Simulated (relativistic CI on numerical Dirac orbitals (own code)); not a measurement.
# Sb V (Sb⁴⁺): levels and lines

The task is the spectrum of Sb⁴⁺: levels, purity of their labels, lifetimes and lines; runs with one setting changed show what the result hangs on. Configuration energies are shifted onto measured levels.

Method: Dirac-Coulomb-Breit CI, KLI orbitals optimised for each configuration, model QED (radiative potential, 1s self-energy scaled to tabulated hydrogen-like ionisation energies), valence Slater integrals scaled by 0.85, configuration energies shifted to the measured levels that pair with them (semi-empirical). Code: relativistic CI on numerical Dirac orbitals (own code) version 4.

### 1 Starting point

```
ion                       : Sb⁴⁺ (Sb V)
nuclear charge            : 51
electrons                 : 47
isotope                   : A = 121
first configuration typed : [Kr] 4d10 5s
```

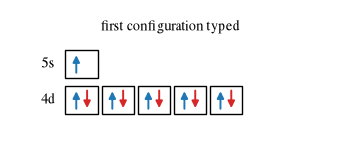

Outer shells as boxes.

### 2 The main run

Settings of the run:

```ini
atom Sb  Z=51  charge=4  electrons=47
nucleus A=121  rms_radius_fm=4.6802
hamiltonian dirac-coulomb  breit=on  qed=on  c_scale=1
orbitals kli  potential=per-configuration
slater_scale 0.85
correlation fit
mixing on
configurations
  [Kr] 4d10 5s
  [Kr] 4d10 5p
  [Kr] 4d10 5d
  [Kr] 4d10 6s
  [Kr] 4d10 6p
  [Kr] 4d10 5f
  [Kr] 4d10 5g
  [Kr] 4d9 5s2
  [Kr] 4d10 4f
  [Kr] 4d9 4f 5s
  [Kr] 4d10 6d
  [Kr] 4d10 7s
  [Kr] 4d8 5s 5p2
  [Kr] 4d9 5p2
  [Kr] 4d10 7p
  [Kr] 4d9 5s 5p
  [Kr] 4d10 7d
  [Kr] 4d10 6f
  [Kr] 4d9 5p 5d
  [Kr] 4d8 5s 5d2
  [Kr] 4d9 4f 5p
  [Kr] 4d8 5s2 5p
  [Kr] 4d9 5s 5d
  [Kr] 4d8 4f2 5s
  [Kr] 4d9 5s 6p
  [Kr] 4d9 5s 6s
  [Kr] 4d9 5p 5f
end
```

The run is started by

```
$ python run_levels.py task.json out
```

task.json lists these runs, among others, and the program works through them in turn.

Results of the run (chosen fields of its result record, rounded):

```text
status: converged
levels [i, E_cm, J2, conf, term, w_term, jj, w_jj, g, tau_s, A_per_gI_MHz, B_per_Q_MHz]:
  - [0, 0, 1, "4d10 5s", "2S", 0.9841, "5s", 0.9841, 2.002, "-", 2.85e+04, "-"]
  - [1, 81821.01, 1, "4d10 5p", "2P*", 0.9947, "5p1/2", 0.9947, 0.6657, 8.34e-10, 6612, "-"]
  - [2, 90297.997, 3, "4d10 5p", "2P*", 0.9947, "5p3/2", 0.9947, 1.334, 6.146e-10, 1050, 1986]
  - [3, 201949.26, 3, "4d10 5d", "2D", 0.9952, "5d3/2", 0.9952, 0.7994, 1.59e-10, 309.1, 192.5]
  - [4, 203020.75, 5, "4d10 5d", "2D", 0.9942, "5d5/2", 0.9942, 1.2, 1.757e-10, 126.5, 254]
  - [5, 224653, 1, "4d10 6s", "2S", 0.9988, "6s", 0.9988, 2.002, 1.455e-10, 9289, "-"]
  - [6, 237818.34, 5, "4d9 5s2", "2D", 0.9703, "4d5/2^5", 0.9703, 1.2, 2.467e-05, 1176, -2328]
  - [7, 247718.47, 3, "4d9 5s2", "2D", 0.9714, "4d3/2^3 4d5/2^6", 0.9714, 0.7987, 2.094e-07, 2715, -1768]
  - [8, 248991.55, 7, "4d10 4f", "2F*", 0.9934, "4f7/2", 0.9934, 1.143, 1.783e-09, 29.28, 60.5]
  - [9, 249254.06, 5, "4d10 4f", "2F*", 0.9938, "4f5/2", 0.9938, 0.8567, 1.644e-09, 62.14, 51.84]
  - [10, 254545.86, 1, "4d10 6p", "2P*", 0.9977, "6p1/2", 0.9977, 0.6658, 6.171e-10, 2509, "-"]
  - [11, 257579, 3, "4d10 6p", "2P*", 0.9973, "6p3/2", 0.9973, 1.334, 6.852e-10, 420.1, 780.3]
  - [12, 301796.87, 3, "4d10 6d", "2D", 0.9976, "6d3/2", 0.9976, 0.7995, 5.053e-10, 153.1, 97.38]
  - [13, 301952.16, 5, "4d9 5s 5p", "4P*", 0.8734, "4d5/2^5 5s 5p1/2", 0.7628, 1.564, 2.75e-07, 5964, -743.1]
  - [14, 302290.74, 5, "4d10 6d", "2D", 0.9978, "6d5/2", 0.9978, 1.2, 5.713e-10, 63.23, 130.6]
  - [15, 307686.46, 5, "4d9 5s 5p", "4F*", 0.5467, "4d5/2^5 5s 5p1/2", 0.7804, 1, 8.201e-08, -606.1, -1326]
  - [16, 307799.56, 7, "4d9 5s 5p", "4F*", 0.7141, "4d5/2^5 5s 5p1/2", 0.727, 1.248, 4.829e-08, 4223, -2251]
  - [17, 308255.38, 3, "4d9 5s 5p", "4P*", 0.6931, "4d5/2^5 5s 5p1/2", 0.4465, 1.536, 1.417e-09, 2677, 92.04]
  - [18, 310437.31, 1, "4d10 7s", "2S", 0.9992, "7s", 0.9992, 2.002, 2.016e-10, 4114, "-"]
  - [19, 312086.56, 9, "4d9 5s 5p", "4F*", 0.9955, "4d5/2^5 5s 5p3/2", 0.9955, 1.334, 0.605, 4461, -121.2]
  - [20, 313152.09, 3, "4d9 5s 5p", "4F*", 0.8606, "4d3/2^3 4d5/2^6 5s 5p1/2", 0.6959, 0.5528, 1.271e-08, -1004, -1220]
  - [21, 314745.81, 1, "4d9 5s 5p", "4P*", 0.819, "4d3/2^3 4d5/2^6 5s 5p3/2", 0.4543, 2.253, 9.427e-10, 5550, "-"]
  - [22, 315492.98, 5, "4d10 5f", "2F*", 0.8936, "5f5/2", 0.8936, 0.8741, 6.491e-10, 660.3, -145.6]
  - [23, 315558.46, 7, "4d10 5f", "2F*", 0.9764, "5f7/2", 0.9764, 1.145, 5.791e-10, 69.47, 17.72]
  - [24, 318249.38, 5, "4d9 5s 5p", "2F*", 0.4595, "4d5/2^5 5s 5p3/2", 0.5046, 1.054, 6.236e-09, 2950, -1104]
  - [25, 319022.82, 7, "4d9 5s 5p", "4D*", 0.7908, "4d5/2^5 5s 5p3/2", 0.9482, 1.374, 4.472e-08, 4747, -1736]
  - [26, 319073.53, 3, "4d9 5s 5p", "2D*", 0.5882, "4d5/2^5 5s 5p1/2", 0.3238, 1.012, 7.098e-10, -530.9, -1046]
  - [27, 321008.19, 5, "4d9 5s 5p", "2D*", 0.3619, "4d3/2^3 4d5/2^6 5s 5p1/2", 0.3422, 1.173, 3.08e-08, 4781, -774.6]
  - [28, 322577.87, 3, "4d9 5s 5p", "2P*", 0.7036, "4d3/2^3 4d5/2^6 5s 5p1/2", 0.5383, 1.264, 7.832e-11, 5750, -189.8]
  - [29, 323040.03, 1, "4d9 5s 5p", "2P*", 0.8789, "4d5/2^5 5s 5p3/2", 0.5421, 0.8151, 5.444e-11, 1762, "-"]
  - [30, 324279.7, 1, "4d9 5s 5p", "4D*", 0.5744, "4d3/2^3 4d5/2^6 5s 5p3/2", 0.3713, 0.4475, 2.328e-09, -1425, "-"]
  - [31, 324740.81, 1, "4d10 7p", "2P*", 0.6351, "7p1/2", 0.6351, 0.4902, 2.06e-09, -1869, "-"]
  - [32, 326013.11, 3, "4d10 7p", "2P*", 0.9891, "7p3/2", 0.9891, 1.333, 8.358e-10, 175, 339.9]
  - [33, 326659.03, 7, "4d9 5s 5p", "2F*", 0.6938, "4d3/2^3 4d5/2^6 5s 5p3/2", 0.9525, 1.184, 2.797e-08, 6093, 218.4]
  - [34, 327854.22, 3, "4d9 5s 5p", "4D*", 0.5053, "4d3/2^3 4d5/2^6 5s 5p3/2", 0.7716, 1.101, 9.466e-10, 5368, -178]
  - [35, 329908.2, 5, "4d9 5s 5p", "2D*", 0.5815, "4d3/2^3 4d5/2^6 5s 5p3/2", 0.8332, 1.244, 2.445e-08, 7330, -1271]
  - [36, 333493.02, 9, "4d10 5g", "2G", 0.9997, "5g9/2", 0.9997, 1.111, 3.711e-10, 1.016, 1.776]
  - [37, 333494.94, 7, "4d10 5g", "2G", 0.9997, "5g7/2", 0.9997, 0.8886, 3.702e-10, 1.587, 1.613]
  - [38, 343977.32, 3, "4d9 5s 5p", "2P*", 0.9223, "4d5/2^5 5s 5p3/2", 0.7713, 1.309, 6.442e-11, 3268, -741.1]
  - [39, 344472.73, 7, "4d9 5s 5p", "2F*", 0.9528, "4d5/2^5 5s 5p3/2", 0.7581, 1.145, 1.94e-10, 460.2, -255.1]
  - [40, 348554.78, 5, "4d9 5s 5p", "2D*", 0.7153, "4d5/2^5 5s 5p3/2", 0.6774, 1.112, 1.792e-10, 597.9, -3960]
  - [41, 349118.33, 3, "4d10 7d", "2D", 0.9985, "7d3/2", 0.9985, 0.7995, 9.429e-10, 83.92, 53.49]
  - [42, 349387.54, 5, "4d10 7d", "2D", 0.9986, "7d5/2", 0.9986, 1.2, 1.026e-09, 34.68, 71.86]
  - [43, 353019.1, 1, "4d9 5s 5p", "2P*", 0.9611, "4d3/2^3 4d5/2^6 5s 5p3/2", 0.7337, 0.6563, 7.994e-11, 3565, "-"]
  - [44, 354709.64, 5, "4d9 5s 5p", "2F*", 0.6466, "4d3/2^3 4d5/2^6 5s 5p3/2", 0.6547, 0.9443, 2.002e-10, 1320, 339.6]
  - "... 42 more rows left out ..."
lines, the strongest and those to the lowest levels [upper, lower, type, S_au, A_per_s, branching]:
  - [3, 1, "E1", 6.108, 5.364e+09, 0.8528]
  - [4, 2, "E1", 11.77, 5.693e+09, 1]
  - [6, 0, "E2", 2.779, 3.945e+04, 0.9732]
  - [28, 0, "E1", 0.7485, 1.273e+10, 0.9968]
  - [29, 0, "E1", 0.5371, 1.834e+10, 0.9986]
  - [36, 8, "E1", 21.09, 2.578e+09, 0.9568]
  - [38, 0, "E1", 0.5047, 1.04e+10, 0.6703]
  - [39, 6, "E1", 16.64, 5.112e+09, 0.9915]
  - [40, 6, "E1", 11.43, 5.243e+09, 0.9394]
  - [44, 7, "E1", 10.85, 4.487e+09, 0.8983]
  - [47, 7, "E1", 8.101, 5.62e+09, 0.9658]
  - [49, 13, "E1", 8.843, 2.581e+09, 0.5637]
  - [60, 1, "E1", 0.4082, 7.922e+09, 0.6339]
  - [61, 19, "E1", 12.23, 3.055e+09, 0.6132]
  - [65, 1, "E1", 0.4441, 8.846e+09, 0.768]
  - [67, 2, "E1", 1.447, 1.848e+10, 0.8513]
  - [68, 2, "E1", 0.5313, 1.033e+10, 0.7271]
  - [71, 2, "E1", 0.2809, 5.625e+09, 0.5075]
  - [72, 33, "E1", 9.954, 2.861e+09, 0.6123]
  - [74, 13, "E1", 5.391, 6.166e+09, 0.8056]
  - [75, 19, "E1", 21.67, 7.295e+09, 1]
  - [76, 13, "E1", 5.968, 5.082e+09, 0.6499]
  - [77, 16, "E1", 14.29, 6.473e+09, 0.8265]
  - [78, 15, "E1", 4.375, 2.534e+09, 0.3195]
  - [81, 15, "E1", 6.637, 3.908e+09, 0.516]
  - [83, 25, "E1", 14, 5.326e+09, 0.7451]
  - [84, 20, "E1", 4.624, 3.441e+09, 0.4582]
  - [86, 24, "E1", 8.447, 4.189e+09, 0.566]
n_levels_all: 2186
total_energy [Ha]: -6472.3690199
configurations [conf, odd, states, E_av_cm, breit_Ha, qed_Ha, corr_Ha]:
  - ["4d10 5s", 0, 2, 15454.8, 4.731, 3.156, -2.951]
  - ["4d10 5p", 1, 6, 89769.4, 4.732, 3.155, -2.998]
  - ["4d10 5d", 0, 10, 204096, 4.731, 3.155, -2.979]
  - ["4d10 6s", 0, 2, 224964, 4.731, 3.156, -2.979]
  - ["4d10 6p", 1, 6, 257083, 4.731, 3.155, -2.975]
  - ["4d10 5f", 1, 14, 315688, 4.73, 3.155, -2.98]
  - ["4d10 5g", 0, 18, 333566, 4.731, 3.155, -2.961]
  - ["4d9 5s2", 0, 10, 247768, 4.732, 3.158, -2.971]
  - ["4d10 4f", 1, 14, 249848, 4.73, 3.155, -2.982]
  - ["4d9 5s 4f", 1, 280, 492480, 4.731, 3.157, -2.964]
  - ["4d10 6d", 0, 10, 302615, 4.731, 3.155, -2.973]
  - ["4d10 7s", 0, 2, 310561, 4.731, 3.156, -2.973]
  - ["4d8 5s 5p2", 0, 1350, 685677, 4.734, 3.157, -2.949]
  - ["4d9 5p2", 0, 150, 424700, 4.733, 3.156, -2.962]
  - "... 13 more rows left out ..."
radial 4d10 5s [Ha, bohr]: {"<r^1>(5s)": 1.9632, "<r^2>(5s)": 4.3134, "<r^4>(5s)": 26.907}
radial 4d10 5p [Ha, bohr]: {"<r^-3>(5p)": 21.574, "<r^1>(5p)": 2.2616, "<r^2>(5p)": 5.7328, "<r^4>(5p)": 47.839, "zeta(5p)": 0.025559}
empirical_shift [conf, shift_cm, paired_levels]:
  - ["4d10 5s", 0, 1]
  - ["4d10 5p", -11729, 2]
  - ["4d10 5d", -8554.9, 2]
  - ["4d10 6s", -8201.7, 1]
  - ["4d10 6p", -7842.6, 1]
  - ["4d10 5f", -8378.3, 0]
  - ["4d10 5g", -8378.3, 0]
  - ["4d9 5s2", -8378.3, 0]
  - ["4d10 4f", -8378.3, 0]
  - ["4d9 5s 4f", -8378.3, 0]
  - ["4d10 6d", -8378.3, 0]
  - ["4d10 7s", -8378.3, 0]
  - ["4d8 5s 5p2", -8378.3, 0]
  - ["4d9 5p2", -8378.3, 0]
  - "... 13 more rows left out ..."
```

It took 3.1 s on 1 thread of Intel Xeon 6975P-C (Granite Rapids), shared host.

Lowest levels:

```csv
level,energy (cm⁻¹),LS purity (%),jj purity (%),radiative lifetime (s)
5s 2S1/2,0.0,98,98,-
5p 2P°1/2,81821,99,99,8.3e-10
5p 2P°3/2,90298,99,99,6.1e-10
5d 2D3/2,201949,100,100,1.6e-10
5d 2D5/2,203021,99,99,1.8e-10
6s 2S1/2,224653,100,100,1.5e-10
4d9 5s2 2D5/2,237818,97,97,2.5e-05
4d9 5s2 2D3/2,247718,97,97,2.1e-07
4f 2F°7/2,248992,99,99,1.8e-09
4f 2F°5/2,249254,99,99,1.6e-09
6p 2P°1/2,254546,100,100,6.2e-10
6p 2P°3/2,257579,100,100,6.9e-10
6d 2D3/2,301797,100,100,5.1e-10
4d9 5s 5p 4P°5/2,301952,87,76,2.7e-07
```

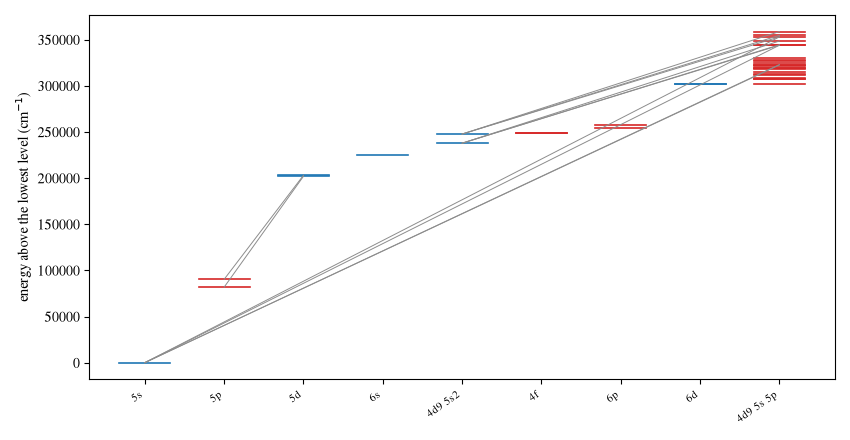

Levels by configuration, even parity blue and odd red; grey lines, where drawn, are strong E1 transitions.

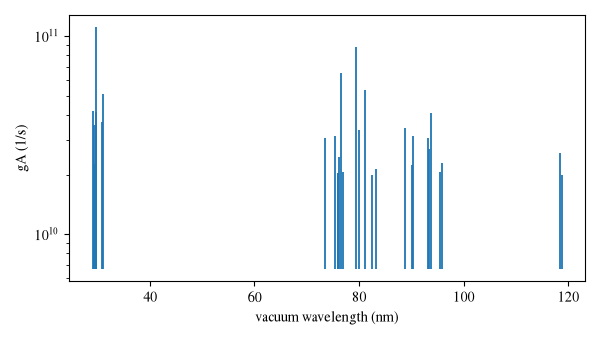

The strongest E1 lines among the lowest 87 of 2186 levels, at the computed wavelengths.

Strongest E1 lines among the lowest 87 of 2186 levels, by gA:

```csv
upper,lower,wavelength (nm),A (1/s)
4d9 5p2 2D5/2 (ii),5p 2P°3/2,29.79,1.85e+10
4d9 5s 5d 4G11/2,4d9 5s 5p 4F°9/2,79.45,7.3e+09
4d9 5s 5d 4G9/2,4d9 5s 5p 4F°7/2,76.47,6.47e+09
4d9 5s 5d 4F9/2,4d9 5s 5p 4D°7/2,81.06,5.33e+09
4d9 5s 5p 2P°3/2,5s 2S1/2,31.00,1.27e+10
4d9 5s 5p 2P°3/2 (ii),5s 2S1/2,29.07,1.04e+10
4d9 5p2 2P3/2 + 4P (ii),5p 2P°3/2,29.65,1.03e+10
4d9 5s 5p 2F°7/2 (ii),4d9 5s2 2D5/2,93.76,5.11e+09
4d9 5s 5p 2P°1/2,5s 2S1/2,30.96,1.83e+10
4d9 5p2 2D3/2,5p 2P°1/2,29.41,8.85e+09
```

### 3 Beside measured levels

Computed and measured (Moore, Atomic Energy Levels, vol. III, NSRDS-NBS 35 (1971 reprint of NBS Circular 467, 1958); an old analysis; J from a fit) energies in cm⁻¹:

```csv
level,computed,measured,difference
5s 2S1/2,0,0,+0
5p 2P°1/2,81821,81566,+255
5p 2P°3/2,90298,90553,-255
5d 2D3/2,201949,201927,+22
5d 2D5/2,203021,203043,-22
6s 2S1/2,224653,224653,+0
6p 2P°3/2,257579,257579,+0
```

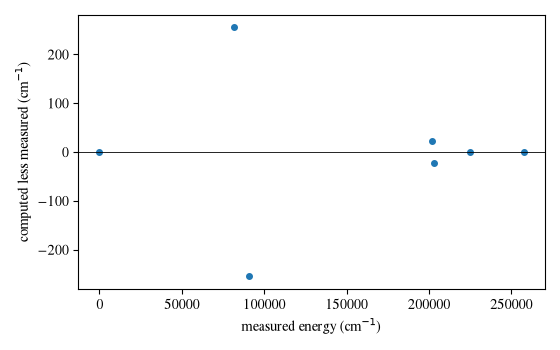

Error of the paired levels against their measured energy.

(Continued in part 2 of 2.)
